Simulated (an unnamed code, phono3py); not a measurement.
# Thermal conductivity of KCl

Sylvite (KCl) in the cubic space group Fm3̄m, a = 6.077 Å. LDA force constants from the unnamed code, conductivity by phono3py, at the computed lattice constants; third-order terms from a 3 × 3 × 3 supercell, between atoms up to 4.4 Å apart, 17 × 17 × 17 phonon wavevectors.

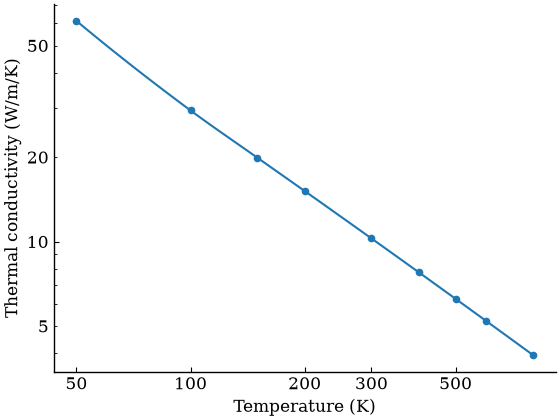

At 300 K the lattice conducts 10 W/m/K. From 300 K up the conductivity falls as T to the power −0.98, close to the 1/T that scattering between three phonons gives. Three-phonon scattering and scattering by natural isotopes are included in the relaxation-time approximation, which counts normal processes as resistive and so tends to lie low. Four-phonon processes, which would lower the values, aren't included, nor are surfaces and defects, which limit real samples at low temperature.

What the underlying runs cost (LDA, KCl, 2 atoms in the unit cell, third-order supercell 3×3×3, dense mesh 17×17×17), all on 8 threads of Arm Neoverse V1, shared host:

| program | run | k-mesh | cutoff | q-mesh | supercell | wall time |
| --- | --- | --- | --- | --- | --- | --- |
| unnamed code | finite-displacement phonons and thermal conductivity | 6×6×6 | 420 eV | 6×6×6 | – | 21 min |
| phono3py | three-phonon scattering from given force constants | – | – | – | 6×6×6 | 19 s |
